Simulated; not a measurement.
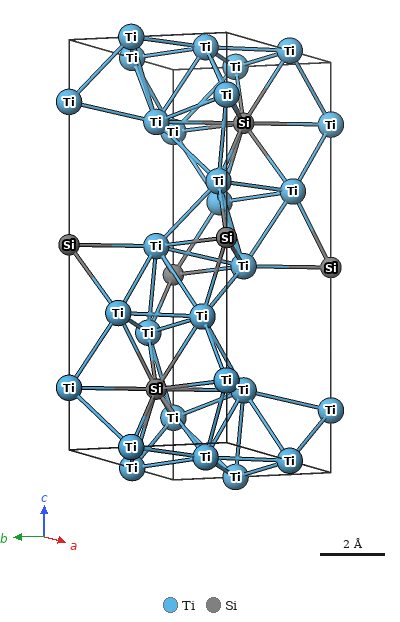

The structure as given in the input (ball-and-stick view of the cell 3 times as large as that of the calculation, set on its symmetry axes, seen at an oblique angle). An atom can appear more than once, as a periodic image. Near neighbours in the periodic cell (some may lie outside the picture): Ti has 3 Si at 2.92 Å and 9 Ti at 2.83 to 2.94 Å; Ti has 2 Si at 2.71 Å and 8 Ti at 2.69 to 2.88 Å; Si has 12 Ti at 2.71 to 2.92 Å.

## Geometry relaxation, with input and output: Ti5Si (part 1 of 2)

The run: geometry relaxation of Ti5Si (R32, 6 atoms in the cell). Method and program: DFT PBEsol, scalar-relativistic, plane waves, PAW, no spin polarisation.

The structure derives from a Materials Project entry. It belongs to a series of runs on one base structure; here: relaxed kmesh: [12, 12, 12] Gamma-centred.

**Output**
```
Engine: dft, x86_64-unknown-linux-gnu
Pseudopotentials: kind: paw
Pseudopotential: Ti, paw, valence charge 12, recommended cutoff 420 eV (normal), Ti.paw
Pseudopotential: Si, paw, valence charge 4, recommended cutoff 420 eV (normal), Si.paw
Functional definition: PBEsol
  exchange = pbesol_x
  correlation = pbesol_c
Crystal: 6 atoms, lattice volume = 97.913 Å³
Basis set: ecut = 420 eV, 1911 PW (Γ), exchange–correlation on 72×72×72 points (8 copies of the dense FFT grid, shifted against one another)
Bands: 39, of which v1, the nominal top of the filled ones, is band 32 counted from 1 (31 counted from 0)
Symmetry: 6 space group operations
Space group: R32 (ITA 155), of the structure as read, at distance tolerance 4.6e-5 Å
k-points: 189 of 1728 (time reversal used)
Non-local potential: Ti, projectors of the file, l = 0: 3, l = 1: 2, l = 2: 3, l = 3: 1
Non-local potential: Si, projectors of the file, l = 0: 2, l = 1: 2, l = 2: 2
PAW form: soft (Blöchl's): semilocal exchange-correlation on the pseudo side does not see the compensation charge
PAW frozen core: Ti, regenerated for the run's functional, and the local potential with it (the file was generated under x = pbe(κ = 0.804, μ = 0.2195149727645171), c = pbe(β = 0.06672455060314922))
PAW frozen core: Si, regenerated for the run's functional, and the local potential with it (the file was generated under x = pbe(κ = 0.804, μ = 0.2195149727645171), c = pbe(β = 0.06672455060314922))
PAW one-centre angular grid: Ti, 590 points (default); XC on 64 Gauss nodes
PAW one-centre angular grid: Si, 110 points (default); XC on 64 Gauss nodes
Initial density: superposition of atomic densities (neutral atoms: chi_scale 0, normalization atom), corrected by the library's trained network
Initial wavefunctions: pseudopotential atomic-orbital guess
Functional: x = pbesol(κ = 0.804, μ = 0.12345679012345678), c = pbesol(β = 0.046)
SCF iter   1: F=—  HF=-12992.965770 eV  |F-HF|=—  |Δ(HF+E_count)|=         —  Δρ=1.04e-2  dr2=1.25e-1  ethr=1.77e-3  ⟨swp⟩=7.0  Hψ=31574  notcnv=0
preconditioner: auto → Kerker (q_TF=auto, 2.542 Å⁻¹)  [metal: Δε(μ)=0.007 eV  Ē_g=3.347 eV  σ=0.100 eV  W_gap=0.04  n_scr=26 (ndim 8)  ℏωp=18.4 eV  f_vac=0.000  D(μ)=4.71/eV (n_scr^D=52)]
SCF iter   2: F=—  HF=-12992.935740 eV  |F-HF|=—  |Δ(HF+E_count)|=   3.00e-2  Δρ=4.62e-3  dr2=3.14e-2  ethr=1.96e-4  ⟨swp⟩=2.0  Hψ=11282  notcnv=0  defer=245
SCF iter   3: F=—  HF=-12992.926891 eV  |F-HF|=—  |Δ(HF+E_count)|=   8.85e-3  Δρ=1.04e-3  dr2=1.97e-3  ethr=4.90e-5  ⟨swp⟩=2.0  Hψ=8864  notcnv=0  defer=245
SCF iter   4: F=—  HF=-12992.926345 eV  |F-HF|=—  |Δ(HF+E_count)|=   5.46e-4  Δρ=1.70e-4  dr2=4.20e-5  ethr=3.08e-6  ⟨swp⟩=2.0  Hψ=9230  notcnv=0  defer=245
SCF iter   5: F=—  HF=-12992.926333 eV  |F-HF|=—  |Δ(HF+E_count)|=   1.23e-5  Δρ=3.52e-5  dr2=1.12e-6  ethr=6.56e-8  ⟨swp⟩=2.0  Hψ=9500  notcnv=0  defer=245
SCF iter   6: F=—  HF=-12992.926333 eV  |F-HF|=—  |Δ(HF+E_count)|=   1.71e-9  Δρ=9.81e-6  dr2=1.13e-7  ethr=1.56e-10  ⟨swp⟩=13.3  Hψ=48333  notcnv=0
SCF iter   7: F=-12992.926333 eV  HF=-12992.926333 eV  |F-HF|=5.06e-9  |Δ(HF+E_count)|=   2.66e-8  Δρ=2.64e-6  dr2=7.49e-9  ethr=1.56e-10  ⟨swp⟩=7.0  Hψ=38554  notcnv=0
SCF 1 converged in 7 iterations: F = -12992.926333 eV  dr2 = 7.49e-9
  greatest PAW one-centre occupation: 0.999 electrons in one spin orbital (limit 2), on the Ti atom at site 3 (counted from 0), in its partial waves of l = 0
relax step   1: F+E_penalty+E_count = -12992.92633311 eV  Δ(F+E_penalty+E_count) = +0.000e0 eV  max|allowed force component| = 6.669e-2 eV/Å  Δτ_max = 0.0000 Å  P = -4.410 GPa  Ω = 97.913 Å³  (7 SCF iters, dr2 threshold 1.00e-7 eV, accepted)
Crystal: 6 atoms, lattice volume = 91.741 Å³
Basis set: ecut = 420 eV, 1797 PW (Γ), exchange–correlation on 72×72×72 points (8 copies of the dense FFT grid, shifted against one another)
Initial density: handed on by an earlier stage of this run
Initial wavefunctions: those handed on with the density
iter 1 solved again at ethr=2.06e-5 eV; its pass at ethr=3.10e-3 eV (dr2=1.32e-2 eV) is discarded
SCF iter   1: F=—  HF=-12992.939481 eV  |F-HF|=—  |Δ(HF+E_count)|=         —  Δρ=3.17e-3  dr2=1.32e-2  ethr=2.06e-5  ⟨swp⟩=1.1  Hψ=42091  notcnv=0
preconditioner: auto → Kerker (q_TF=auto, 2.569 Å⁻¹)  [metal: Δε(μ)=0.007 eV  Ē_g=3.460 eV  σ=0.100 eV  W_gap=0.04  n_scr=26 (ndim 8)  ℏωp=19.0 eV  f_vac=0.000  D(μ)=4.76/eV (n_scr^D=52)]
SCF iter   2: F=—  HF=-12992.938469 eV  |F-HF|=—  |Δ(HF+E_count)|=   1.01e-3  Δρ=1.53e-3  dr2=2.66e-3  ethr=2.06e-5  ⟨swp⟩=2.0  Hψ=7971  notcnv=0
SCF iter   3: F=—  HF=-12992.938394 eV  |F-HF|=—  |Δ(HF+E_count)|=   7.46e-5  Δρ=3.26e-4  dr2=1.17e-4  ethr=4.16e-6  ⟨swp⟩=2.0  Hψ=9285  notcnv=0
SCF iter   4: F=—  HF=-12992.938355 eV  |F-HF|=—  |Δ(HF+E_count)|=   3.97e-5  Δρ=6.42e-5  dr2=4.26e-6  ethr=1.83e-7  ⟨swp⟩=2.0  Hψ=9623  notcnv=0
iter 5 did not close the SCF: its close was put off for the readings that it lacked (scf_convergence_deferred on its scf_iter line)
SCF iter   5: F=-12992.938354 eV  HF=-12992.938354 eV  |F-HF|=1.57e-7  |Δ(HF+E_count)|=   4.18e-7  Δρ=1.93e-5  dr2=2.85e-7  ethr=6.66e-9  ⟨swp⟩=2.0  Hψ=9672  notcnv=0
SCF iter   6: F=-12992.938354 eV  HF=-12992.938354 eV  |F-HF|=1.58e-8  |Δ(HF+E_count)|=   4.39e-8  Δρ=4.39e-6  dr2=2.12e-8  ethr=4.46e-10  ⟨swp⟩=6.4  Hψ=45724  notcnv=0
the search or the solves at the SCF's close seem to have found levels that the self-consistency loop had missed (the run counts 1). By its estimate they hold under 1e-12 electrons; where the run keeps them, the occupations were computed again with them
SCF 2 converged in 6 iterations: F = -12992.938354 eV  dr2 = 2.12e-8
relax step   2: F+E_penalty+E_count = -12992.93835408 eV  Δ(F+E_penalty+E_count) = -1.202e-2 eV  max|allowed force component| = 9.383e-2 eV/Å  Δτ_max = 0.0203 Å  P = +4.013 GPa  Ω = 91.741 Å³  energy of the carried Pulay correction = +6.006e-4 eV  (6 SCF iters, dr2 threshold 6.00e-7 eV, accepted)
Crystal: 6 atoms, lattice volume = 94.632 Å³
Basis set: ecut = 420 eV, 1875 PW (Γ), exchange–correlation on 72×72×72 points (8 copies of the dense FFT grid, shifted against one another)
iter 1 solved again at ethr=4.28e-6 eV; its pass at ethr=3.10e-3 eV (dr2=2.74e-3 eV) is discarded
SCF iter   1: F=—  HF=-12992.975595 eV  |F-HF|=—  |Δ(HF+E_count)|=         —  Δρ=1.70e-3  dr2=2.55e-3  ethr=4.28e-6  ⟨swp⟩=1.5  Hψ=38644  notcnv=0
preconditioner: auto → Kerker (q_TF=auto, 2.556 Å⁻¹)  [metal: Δε(μ)=0.002 eV  Ē_g=3.378 eV  σ=0.100 eV  W_gap=0.01  n_scr=26 (ndim 8)  ℏωp=18.7 eV  f_vac=0.000  D(μ)=5.04/eV (n_scr^D=58)]
SCF iter   2: F=—  HF=-12992.975333 eV  |F-HF|=—  |Δ(HF+E_count)|=   2.62e-4  Δρ=8.93e-4  dr2=6.87e-4  ethr=3.98e-6  ⟨swp⟩=2.6  Hψ=10504  notcnv=0
SCF iter   3: F=—  HF=-12992.975281 eV  |F-HF|=—  |Δ(HF+E_count)|=   5.22e-5  Δρ=1.82e-4  dr2=3.53e-5  ethr=1.07e-6  ⟨swp⟩=2.0  Hψ=9649  notcnv=0
SCF iter   4: F=—  HF=-12992.975266 eV  |F-HF|=—  |Δ(HF+E_count)|=   1.47e-5  Δρ=3.75e-5  dr2=1.31e-6  ethr=5.52e-8  ⟨swp⟩=2.0  Hψ=9654  notcnv=0
iter 5 did not close the SCF: its close was put off for the readings that it lacked (scf_convergence_deferred on its scf_iter line)
SCF iter   5: F=-12992.975266 eV  HF=-12992.975266 eV  |F-HF|=6.40e-8  |Δ(HF+E_count)|=  6.49e-10  Δρ=1.20e-5  dr2=1.13e-7  ethr=2.05e-9  ⟨swp⟩=2.0  Hψ=9673  notcnv=0
SCF iter   6: F=-12992.975266 eV  HF=-12992.975266 eV  |F-HF|=4.40e-9  |Δ(HF+E_count)|=   1.88e-8  Δρ=2.48e-6  dr2=6.93e-9  ethr=1.76e-10  ⟨swp⟩=5.2  Hψ=43829  notcnv=0
SCF 3 converged in 6 iterations: F = -12992.975266 eV  dr2 = 6.93e-9
relax step   3: F+E_penalty+E_count = -12992.97526642 eV  Δ(F+E_penalty+E_count) = -3.691e-2 eV  max|allowed force component| = 2.425e-2 eV/Å  Δτ_max = 0.0194 Å  P = -0.226 GPa  Ω = 94.632 Å³  energy of the carried Pulay correction = +3.145e-4 eV  (6 SCF iters, dr2 threshold 6.00e-7 eV, accepted)
Crystal: 6 atoms, lattice volume = 94.501 Å³
iter 1 solved again at ethr=7.68e-7 eV; its pass at ethr=3.10e-3 eV (dr2=4.91e-4 eV) is discarded
SCF iter   1: F=—  HF=-12992.975654 eV  |F-HF|=—  |Δ(HF+E_count)|=         —  Δρ=4.83e-4  dr2=4.98e-4  ethr=7.68e-7  ⟨swp⟩=1.9  Hψ=30427  notcnv=0
preconditioner: auto → Kerker (q_TF=auto, 2.557 Å⁻¹)  [metal: Δε(μ)=0.002 eV  Ē_g=3.385 eV  σ=0.100 eV  W_gap=0.01  n_scr=26 (ndim 8)  ℏωp=18.7 eV  f_vac=0.000  D(μ)=5.03/eV (n_scr^D=58)]
SCF iter   2: F=—  HF=-12992.975628 eV  |F-HF|=—  |Δ(HF+E_count)|=   2.64e-5  Δρ=1.78e-4  dr2=6.92e-5  ethr=7.68e-7  ⟨swp⟩=1.0  Hψ=7380  notcnv=0
SCF iter   3: F=—  HF=-12992.975612 eV  |F-HF|=—  |Δ(HF+E_count)|=   1.56e-5  Δρ=3.34e-5  dr2=1.08e-6  ethr=1.08e-7  ⟨swp⟩=1.8  Hψ=7916  notcnv=0
iter 4 did not close the SCF: its close was put off for the readings that it lacked (scf_convergence_deferred on its scf_iter line)
SCF iter   4: F=-12992.975612 eV  HF=-12992.975612 eV  |F-HF|=3.53e-8  |Δ(HF+E_count)|=   1.72e-7  Δρ=7.56e-6  dr2=5.93e-8  ethr=1.68e-9  ⟨swp⟩=2.1  Hψ=9784  notcnv=0
iter 5 did not close the SCF: its close was put off for the readings that it lacked (scf_convergence_deferred on its scf_iter line)
SCF iter   5: F=-12992.975612 eV  HF=-12992.975612 eV  |F-HF|=2.68e-9  |Δ(HF+E_count)|=   5.43e-9  Δρ=1.66e-6  dr2=3.33e-9  ethr=9.26e-11  ⟨swp⟩=2.0  Hψ=8831  notcnv=0
SCF iter   6: F=-12992.975612 eV  HF=-12992.975612 eV  |F-HF|=2.66e-10  |Δ(HF+E_count)|=  3.26e-10  Δρ=5.29e-7  dr2=2.92e-10  ethr=5.21e-12  ⟨swp⟩=4.0  Hψ=36472  notcnv=0
SCF 4 converged in 6 iterations: F = -12992.975612 eV  dr2 = 2.92e-10
relax step   4: F+E_penalty+E_count = -12992.97561204 eV  Δ(F+E_penalty+E_count) = -3.456e-4 eV  max|allowed force component| = 1.374e-2 eV/Å  Δτ_max = 0.0024 Å  P = -0.051 GPa  Ω = 94.501 Å³  energy of the carried Pulay correction = +3.273e-4 eV  (6 SCF iters, dr2 threshold 2.40e-7 eV, accepted)
Crystal: 6 atoms, lattice volume = 94.464 Å³
iter 1 solved again at ethr=5.99e-7 eV; its pass at ethr=3.10e-3 eV (dr2=3.83e-4 eV) is discarded
SCF iter   1: F=—  HF=-12992.975728 eV  |F-HF|=—  |Δ(HF+E_count)|=         —  Δρ=4.27e-4  dr2=3.88e-4  ethr=5.99e-7  ⟨swp⟩=1.6  Hψ=29294  notcnv=0
preconditioner: auto → Kerker (q_TF=auto, 2.557 Å⁻¹)  [metal: Δε(μ)=0.001 eV  Ē_g=3.386 eV  σ=0.100 eV  W_gap=0.01  n_scr=26 (ndim 8)  ℏωp=18.7 eV  f_vac=0.000  D(μ)=5.04/eV (n_scr^D=58)]
SCF iter   2: F=—  HF=-12992.975706 eV  |F-HF|=—  |Δ(HF+E_count)|=   2.15e-5  Δρ=1.64e-4  dr2=5.92e-5  ethr=5.99e-7  ⟨swp⟩=1.0  Hψ=7378  notcnv=0
SCF iter   3: F=—  HF=-12992.975699 eV  |F-HF|=—  |Δ(HF+E_count)|=   7.09e-6  Δρ=3.04e-5  dr2=8.83e-7  ethr=9.26e-8  ⟨swp⟩=2.0  Hψ=8278  notcnv=0
SCF iter   4: F=—  HF=-12992.975694 eV  |F-HF|=—  |Δ(HF+E_count)|=   5.15e-6  Δρ=5.70e-6  dr2=3.36e-8  ethr=1.38e-9  ⟨swp⟩=2.0  Hψ=9492  notcnv=0
iter 5 did not close the SCF: its close was put off for the readings that it lacked (scf_convergence_deferred on its scf_iter line)
SCF iter   5: F=-12992.975694 eV  HF=-12992.975694 eV  |F-HF|=1.22e-9  |Δ(HF+E_count)|=   4.95e-9  Δρ=1.32e-6  dr2=1.72e-9  ethr=5.25e-11  ⟨swp⟩=2.0  Hψ=9637  notcnv=0
SCF iter   6: F=-12992.975694 eV  HF=-12992.975694 eV  |F-HF|=1.24e-10  |Δ(HF+E_count)|=  2.53e-10  Δρ=4.09e-7  dr2=1.47e-10  ethr=2.69e-12  ⟨swp⟩=4.1  Hψ=37446  notcnv=0
SCF 5 converged in 6 iterations: F = -12992.975694 eV  dr2 = 1.47e-10
relax step   5: F+E_penalty+E_count = -12992.97569400 eV  Δ(F+E_penalty+E_count) = -8.196e-5 eV  max|allowed force component| = 4.994e-4 eV/Å  Δτ_max = 0.0024 Å  P = -0.002 GPa  Ω = 94.464 Å³  energy of the carried Pulay correction = +3.308e-4 eV  (6 SCF iters, dr2 threshold 2.20e-8 eV, accepted)
Initial wavefunctions: pseudopotential atomic-orbital guess (no wavefunctions were taken with the density)
iter 1 solved again at ethr=6.05e-7 eV; its pass at ethr=3.10e-3 eV (dr2=3.87e-4 eV) is discarded
SCF iter   1: F=—  HF=-12992.975382 eV  |F-HF|=—  |Δ(HF+E_count)|=         —  Δρ=2.46e-5  dr2=7.37e-8  ethr=6.05e-7  ⟨swp⟩=3.0  Hψ=45631  notcnv=0
eigensolver tolerance schedule: the retry pair's looser diagonalisation over-reported the residual by 5250.91 of it (diagonalisation noise at an unbounded share of the residual, at the tolerance the schedule requests for it); recorded, not acted on — ethr = c·dr2/N_el stays at c = 1.0e-1
preconditioner: auto → Kerker (q_TF=auto, 2.557 Å⁻¹)  [metal: Δε(μ)=0.002 eV  Ē_g=3.386 eV  σ=0.100 eV  W_gap=0.01  n_scr=26 (ndim 8)  ℏωp=18.7 eV  f_vac=0.000  D(μ)=5.05/eV (n_scr^D=58)]
SCF iter   2: F=—  HF=-12992.975382 eV  |F-HF|=—  |Δ(HF+E_count)|=   2.15e-8  Δρ=1.29e-5  dr2=1.90e-8  ethr=1.15e-10  ⟨swp⟩=3.4  Hψ=15004  notcnv=0
SCF iter   3: F=—  HF=-12992.975382 eV  |F-HF|=—  |Δ(HF+E_count)|=   1.89e-8  Δρ=1.49e-6  dr2=3.91e-10  ethr=2.96e-11  ⟨swp⟩=2.3  Hψ=13124  notcnv=0
iter 4 did not close the SCF: its close was put off for the readings that it lacked (scf_convergence_deferred on its scf_iter line)
SCF iter   4: F=-12992.975382 eV  HF=-12992.975382 eV  |F-HF|=7.28e-12  |Δ(HF+E_count)|=  2.29e-10  Δρ=1.75e-7  dr2=2.26e-11  ethr=1.00e-12  ⟨swp⟩=2.0  Hψ=12850  notcnv=0
iter 5 did not close the SCF: its close was put off for the readings that it lacked (scf_convergence_deferred on its scf_iter line)
SCF iter   5: F=-12992.975382 eV  HF=-12992.975382 eV  |F-HF|=1.82e-12  |Δ(HF+E_count)|=    0.00e0  Δρ=2.77e-8  dr2=6.85e-13  ethr=1.00e-12  ⟨swp⟩=1.0  Hψ=7371  notcnv=0
iter 6 did not close the SCF: its close was put off for the readings that it lacked (scf_convergence_deferred on its scf_iter line)
SCF iter   6: F=-12992.975382 eV  HF=-12992.975382 eV  |F-HF|=0.00e0  |Δ(HF+E_count)|=  3.64e-12  Δρ=8.58e-9  dr2=6.20e-14  ethr=1.00e-12  ⟨swp⟩=1.0  Hψ=7371  notcnv=0
iter 7 did not close the SCF: its close was put off for the readings that it lacked (scf_convergence_deferred on its scf_iter line)
SCF iter   7: F=-12992.975382 eV  HF=-12992.975382 eV  |F-HF|=1.82e-12  |Δ(HF+E_count)|=  1.82e-12  Δρ=1.90e-9  dr2=6.01e-15  ethr=1.00e-12  ⟨swp⟩=1.0  Hψ=7371  notcnv=0
SCF iter   8: F=-12992.975382 eV  HF=-12992.975382 eV  |F-HF|=0.00e0  |Δ(HF+E_count)|=  1.82e-12  Δρ=5.18e-10  dr2=4.40e-16  ethr=1.00e-12  ⟨swp⟩=2.0  Hψ=17752  notcnv=0
SCF 6 converged in 8 iterations: F = -12992.975382 eV  dr2 = 4.40e-16
relax step   6: F+E_penalty+E_count = -12992.97538206 eV  Δ(F+E_penalty+E_count) = +3.119e-4 eV  max|allowed force component| = 5.040e-4 eV/Å  Δτ_max = 0.0000 Å  P = -0.001 GPa  Ω = 94.464 Å³  stress off target by 3.27e-3 GPa  SCF on the basis re-selected at this cell (its energy is not comparable with the rows above)  (8 SCF iters)
```

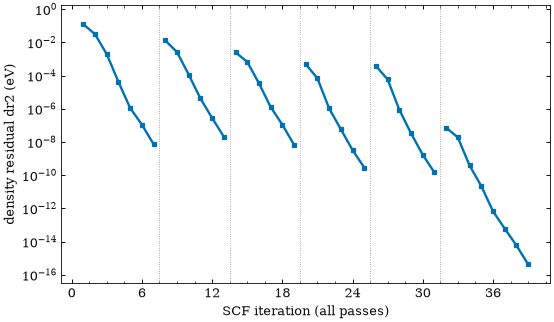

Convergence of the self-consistent field: density residual dr2 against the SCF iteration. The dotted lines part the SCF passes of the relaxation: geometry steps, rejected trials and re-solves on a re-selected basis. The 6 passes take 6 to 8 iterations each, 39 in all.

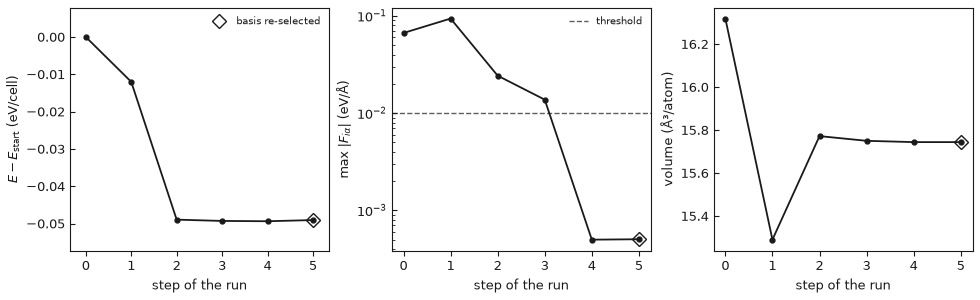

Progress of the relaxation, step by step (the first geometry is step 0 here and step 1 in the log).

Timing: the PBEsol cell relaxation behind this (6 atoms in its input) took 8.7 min (wall time) on one thread of Intel Xeon at 2.7 GHz, with a peak memory of 0.81 GiB. Command: `dft run input.yaml --threads 1 --pin off --max-ram 2560MiB --backend cpu --events-out ev --progress --plain --runs-dir out`. The host was shared with other jobs. The program was a development build.
